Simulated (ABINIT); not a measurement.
## LaIn$_{3}$: positron calculation (part 1 of 2)

System: LaIn$_{3}$ (Pm-3m, 4 atoms in the cell).
Method: Kohn-Sham DFT of a periodic cell, LDA, JTH PAW LDA v2.0, no spin polarisation (ABINIT 10.8.3).

The structure derives from a Materials Project entry.

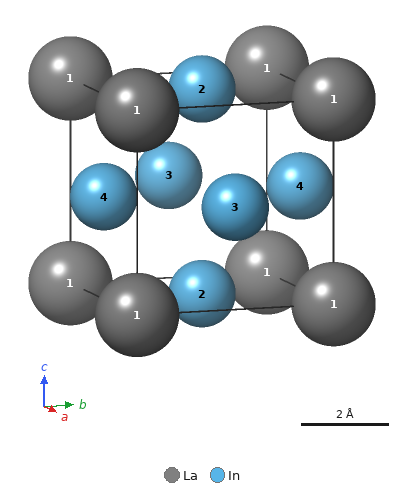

*The structure (spheres-only view of the cell of the calculation, seen slightly off an axis; atoms are numbered from 1 in the order of the input). An atom can appear more than once, as a periodic image.*

## Input file
```
ndtset 2

pp_dirpath "./"
pseudos "La.LDA_PW-JTH.xml, In.LDA_PW-JTH.xml"

acell 9.0216477423 9.0216477423 9.0216477423
rprim
     1.0000000000     0.0000000000     0.0000000000
     0.0000000000     1.0000000000     0.0000000000
     0.0000000000     0.0000000000     1.0000000000
ntypat 2
znucl 57 49
natom 4
typat 1 2 2 2
xred
            0.0            0.0            0.0
            1/2            1/2            0.0
            0.0            1/2            1/2
            1/2            0.0            1/2

ecut 435.382180 eV
pawecutdg 32.0

ixc 7

nstep 80

iomode 3
prteig 0
prtebands 0
prtwf 0

kptopt1 1
ngkpt1 4 4 4
nshiftk1 1
shiftk1 0.0 0.0 0.0
nband1 33
occopt1 3
tsmear1 0.2 eV
tolvrs1 1.0e-10
prtden1 1

positron2 1
ixcpositron2 3
getden2 1
kptopt2 0
nkpt2 1
kpt2 0.0 0.0 0.0
nband2 1
occopt2 2
occ2 1.0
posocc2 1.0
toldfe2 1.0e-7
nline2 10
nnsclo2 2
optforces2 0
optstress2 0
prtden2 0
```

Launch command:
```bash
abinit run.abi > log 2>&1
```

## The program's output
```
.Version 10.8.3 of ABINIT
 DATASET    1 : space group Pm -3 m (#221); Bravais cP (primitive cubic)
================================================================================
 Values of the parameters that define the memory need for DATASET  1.
     intxc =       0    ionmov =       0      iscf =      17    lmnmax =      32
     lnmax =       8     mgfft =      36  mpssoang =       4    mqgrid =    3001
     natom =       4  nloc_mem =       2    nspden =       1   nspinor =       1
    nsppol =       1      nsym =      48    n1xccc =       1    ntypat =       2
    occopt =       3   xclevel =       1
       mpw =        2268          nfft =       46656          nkpt =          10
 PAW method is used; the additional fine FFT grid is defined by:
   mgfftf=        48    nfftf =    110592
================================================================================
================================================================================

 DATASET    2 : space group Pm -3 m (#221); Bravais cP (primitive cubic)
================================================================================
 Values of the parameters that define the memory need for DATASET  2.
     intxc =       0    ionmov =       0      iscf =      17    lmnmax =      32
     lnmax =       8     mgfft =      36  mpssoang =       4    mqgrid =    3001
     natom =       4  nloc_mem =       2    nspden =       1   nspinor =       1
    nsppol =       1      nsym =      48    n1xccc =       1    ntypat =       2
    occopt =       2   xclevel =       1
       mpw =        1103          nfft =       46656          nkpt =           1
 PAW method is used; the additional fine FFT grid is defined by:
   mgfftf=        48    nfftf =    110592
================================================================================
================================================================================

--------------------------------------------------------------------------------
------------- Echo of variables that govern the present computation ------------
--------------------------------------------------------------------------------
 -outvars: echo values of preprocessed input variables --------
            acell      9.0216477423E+00  9.0216477423E+00  9.0216477423E+00 Bohr
              amu      1.38905500E+02  1.14820000E+02
             ecut      1.60000000E+01 Hartree
           getden1          0
           getden2          1
              ixc           7
      ixcpositron1          1
      ixcpositron2          3
           jdtset        1    2
           kptopt1          1
           kptopt2          0
         kptrlatt        4    0    0      0    4    0      0    0    4
          kptrlen1     3.60865910E+01
          kptrlen2     3.00000000E+01
            natom           4
            nband1         33
            nband2          1
           ndtset           2
            ngfft          36      36      36
          ngfftdg          48      48      48
             nkpt1         10
             nkpt2          1
            nline1          4
            nline2         10
           nnsclo1          0
           nnsclo2          2
            nstep          80
             nsym          48
           ntypat           2
           occopt1          3
           occopt2          2
        optforces1          2
        optforces2          0
        optstress1          1
        optstress2          0
        pawecutdg      3.20000000E+01 Hartree
         positron1          0
         positron2          1
           prtden1          1
           prtden2          0
        prtebands           0
           prteig           0
            prtwf           0
           shiftk1     0.00000000E+00  0.00000000E+00  0.00000000E+00
           shiftk2     5.00000000E-01  5.00000000E-01  5.00000000E-01
          spgroup         221
           toldfe1     0.00000000E+00 Hartree
           toldfe2     1.00000000E-07 Hartree
           tolvrs1     1.00000000E-10
           tolvrs2     0.00000000E+00
           tsmear1     7.34986444E-03 Hartree
           tsmear2     1.00000000E-02 Hartree
            typat      1  2  2  2
           useylm           1
           xangst      0.0000000000E+00  0.0000000000E+00  0.0000000000E+00
                       2.3870251934E+00  2.3870251934E+00  0.0000000000E+00
                       0.0000000000E+00  2.3870251934E+00  2.3870251934E+00
                       2.3870251934E+00  0.0000000000E+00  2.3870251934E+00
            xcart      0.0000000000E+00  0.0000000000E+00  0.0000000000E+00
                       4.5108238711E+00  4.5108238711E+00  0.0000000000E+00
                       0.0000000000E+00  4.5108238711E+00  4.5108238711E+00
                       4.5108238711E+00  0.0000000000E+00  4.5108238711E+00
             xred      0.0000000000E+00  0.0000000000E+00  0.0000000000E+00
                       5.0000000000E-01  5.0000000000E-01  0.0000000000E+00
                       0.0000000000E+00  5.0000000000E-01  5.0000000000E-01
                       5.0000000000E-01  0.0000000000E+00  5.0000000000E-01
            znucl       57.00000   49.00000

================================================================================

 chkinp: Checking input parameters for consistency, jdtset=   1.

 chkinp: Checking input parameters for consistency, jdtset=   2.

================================================================================
== DATASET  1 ==================================================================

--- !DatasetInfo
iteration_state: {dtset: 1, }
dimensions: {natom: 4, nkpt: 10, mband: 33, nsppol: 1, nspinor: 1, nspden: 1, mpw: 2268, }
cutoff_energies: {ecut:  16.0, pawecutdg:  32.0, }
electrons: {nelect:   5.00000000E+01, charge:   0.00000000E+00, occopt:   3.00000000E+00, tsmear:   7.34986444E-03, }
meta: {optdriver: 0, ionmov: 0, optcell: 0, iscf: 17, paral_kgb: 0, }
...

 Exchange-correlation functional for the present dataset will be:
  LDA: Perdew-Wang 92 LSD fit to Ceperley-Alder data - ixc=7
  J.P.Perdew and Y.Wang, PRB 45, 13244 (1992)

 Real(R)+Recip(G) space primitive vectors, cartesian coordinates (Bohr,Bohr^-1):
 R(1)=  9.0216477  0.0000000  0.0000000  G(1)=  0.1108445  0.0000000  0.0000000
 R(2)=  0.0000000  9.0216477  0.0000000  G(2)=  0.0000000  0.1108445  0.0000000
 R(3)=  0.0000000  0.0000000  9.0216477  G(3)=  0.0000000  0.0000000  0.1108445
 Unit cell volume ucvol=  7.3427306E+02 bohr^3
 Angles (23,13,12)=  9.00000000E+01  9.00000000E+01  9.00000000E+01 degrees

 Coarse grid specifications (used for wave-functions):

 getcut: wavevector=  0.0000  0.0000  0.0000  ngfft=  36  36  36
         ecut(hartree)=     16.000   => boxcut(ratio)=   2.21611

 getcut : COMMENT -
  Note that boxcut > 2.2 ; recall that boxcut=Gcut(box)/Gcut(sphere) = 2
  is sufficient for exact treatment of convolution.
  Such a large boxcut is a waste : you could raise ecut
  e.g. ecut=   19.644593 Hartrees makes boxcut=2

 Fine grid specifications (used for densities):

 getcut: wavevector=  0.0000  0.0000  0.0000  ngfft=  48  48  48
         ecut(hartree)=     32.000   => boxcut(ratio)=   2.08937

--- Pseudopotential description ------------------------------------------------
- pspini: atom type   1  psp file is ./La.LDA_PW-JTH.xml
 Pseudopotential format is: paw10
 basis_size (lnmax)=  8 (lmn_size= 32), orbitals=   0   0   1   1   2   2   3   3
 Spheres core radius: rc_sph= 2.51647158
 Shapefunction is SIN type: shapef(r)=[sin(pi*r/rshp)/(pi*r/rshp)]**2
 Radius for shape functions =  1.95079210
 Compensation charge density is not taken into account in XC energy/potential

- pspini: atom type   2  psp file is ./In.LDA_PW-JTH.xml
 Pseudopotential format is: paw10
 basis_size (lnmax)=  6 (lmn_size= 18), orbitals=   0   0   1   1   2   2
 Spheres core radius: rc_sph= 2.50644782
 Shapefunction is BESSEL type: shapef(r,l)=aa(1,l)*jl(q(1,l)*r)+aa(2,l)*jl(q(2,l)*r)
 Radius for shape functions =  1.40569481
 Compensation charge density is not taken into account in XC energy/potential

   6.91894914E+03                                ecore*ucvol(ha*bohr**3)
--------------------------------------------------------------------------------

================================================================================

--- !BeginCycle
iteration_state: {dtset: 1, }
solver: {iscf: 17, nstep: 80, nline: 4, wfoptalg: 10, }
tolerances: {tolvrs: 1.00E-10, }
...

     iter   Etot(hartree)      deltaE(h)  residm     nres2
 ETOT  1  -206.49819160714    -2.065E+02 3.560E-01 3.863E+00
 ETOT  2  -206.79664002204    -2.984E-01 1.446E-02 1.756E+00
 ETOT  3  -206.79126356008     5.376E-03 1.168E-02 4.216E-01
 ETOT  4  -206.78986610844     1.397E-03 9.934E-03 2.049E-02
 ETOT  5  -206.78980020583     6.590E-05 4.319E-03 5.819E-03
 ETOT  6  -206.78978092762     1.928E-05 6.190E-03 1.600E-03
 ETOT  7  -206.78976839266     1.253E-05 1.604E-03 4.395E-04
 ETOT  8  -206.78976531531     3.077E-06 8.121E-04 4.686E-05
 ETOT  9  -206.78976506100     2.543E-07 1.464E-03 1.926E-05
 ETOT 10  -206.78976479203     2.690E-07 6.625E-04 3.795E-07
 ETOT 11  -206.78976481280    -2.077E-08 8.766E-04 5.762E-08
 ETOT 12  -206.78976482378    -1.098E-08 3.111E-04 5.107E-08
 ETOT 13  -206.78976482971    -5.926E-09 3.633E-04 1.409E-09
 ETOT 14  -206.78976483424    -4.533E-09 9.415E-05 2.375E-10
 ETOT 15  -206.78976483698    -2.741E-09 1.328E-04 6.049E-11

 At SCF step   15       nres2   =  6.05E-11 < tolvrs=  1.00E-10 =>converged.

 Cartesian components of stress tensor (hartree/bohr^3)
  sigma(1 1)=  1.42878390E-04  sigma(3 2)=  0.00000000E+00
  sigma(2 2)=  1.42878390E-04  sigma(3 1)=  0.00000000E+00
  sigma(3 3)=  1.42878390E-04  sigma(2 1)=  0.00000000E+00

--- !ResultsGS
iteration_state: {dtset: 1, }
comment   : Summary of ground state results
lattice_vectors:
- [  9.0216477,   0.0000000,   0.0000000, ]
- [  0.0000000,   9.0216477,   0.0000000, ]
- [  0.0000000,   0.0000000,   9.0216477, ]
lattice_lengths: [   9.02165,    9.02165,    9.02165, ]
lattice_angles: [ 90.000,  90.000,  90.000, ] # degrees, (23, 13, 12)
lattice_volume:   7.3427306E+02
convergence: {deltae: -2.741E-09, res2:  6.049E-11, residm:  1.328E-04, diffor: null, }
etotal    :  -2.06789765E+02
entropy   :   0.00000000E+00
fermie    :   1.98002432E-01
cartesian_stress_tensor: # hartree/bohr^3
- [  1.42878390E-04,   0.00000000E+00,   0.00000000E+00, ]
- [  0.00000000E+00,   1.42878390E-04,   0.00000000E+00, ]
- [  0.00000000E+00,   0.00000000E+00,   1.42878390E-04, ]
pressure_GPa:  -4.2036E+00
xred      :
- [  0.0000E+00,   0.0000E+00,   0.0000E+00, La]
- [  5.0000E-01,   5.0000E-01,   0.0000E+00, In]
- [  0.0000E+00,   5.0000E-01,   5.0000E-01, In]
- [  5.0000E-01,   0.0000E+00,   5.0000E-01, In]
cartesian_forces: # hartree/bohr
- [ -0.00000000E+00,  -0.00000000E+00,  -0.00000000E+00, ]
- [ -0.00000000E+00,  -0.00000000E+00,  -0.00000000E+00, ]
- [ -0.00000000E+00,  -0.00000000E+00,  -0.00000000E+00, ]
- [ -0.00000000E+00,  -0.00000000E+00,  -0.00000000E+00, ]
force_length_stats: {min:   0.00000000E+00, max:   0.00000000E+00, mean:   0.00000000E+00, }
...

 Integrated electronic density in atomic spheres:
 ------------------------------------------------
 Atom  Sphere_radius  Integrated_density
    1        2.51647          7.93733194
    2        2.50645         11.16262656
    3        2.50645         11.16262656
    4        2.50645         11.16262656

================================================================================

 ----iterations are completed or convergence reached----

 Mean square residual over all n,k,spin=   95.149E-08; max=  13.280E-05
 reduced coordinates (array xred) for    4 atoms
       0.000000000000      0.000000000000      0.000000000000
       0.500000000000      0.500000000000      0.000000000000
       0.000000000000      0.500000000000      0.500000000000
       0.500000000000      0.000000000000      0.500000000000
 rms dE/dt=  0.0000E+00; max dE/dt=  0.0000E+00; dE/dt below (all hartree)
    1       0.000000000000      0.000000000000      0.000000000000
    2       0.000000000000      0.000000000000      0.000000000000
    3       0.000000000000      0.000000000000      0.000000000000
    4       0.000000000000      0.000000000000      0.000000000000

 cartesian coordinates (angstrom) at end:
    1      0.00000000000000     0.00000000000000     0.00000000000000
    2      2.38702519339044     2.38702519339044     0.00000000000000
    3      0.00000000000000     2.38702519339044     2.38702519339044
    4      2.38702519339044     0.00000000000000     2.38702519339044

 cartesian forces (hartree/bohr) at end:
    1     -0.00000000000000    -0.00000000000000    -0.00000000000000
    2     -0.00000000000000    -0.00000000000000    -0.00000000000000
    3     -0.00000000000000    -0.00000000000000    -0.00000000000000
    4     -0.00000000000000    -0.00000000000000    -0.00000000000000
 frms,max,avg= 0.0000000E+00 0.0000000E+00   0.000E+00  0.000E+00  0.000E+00 h/b
```
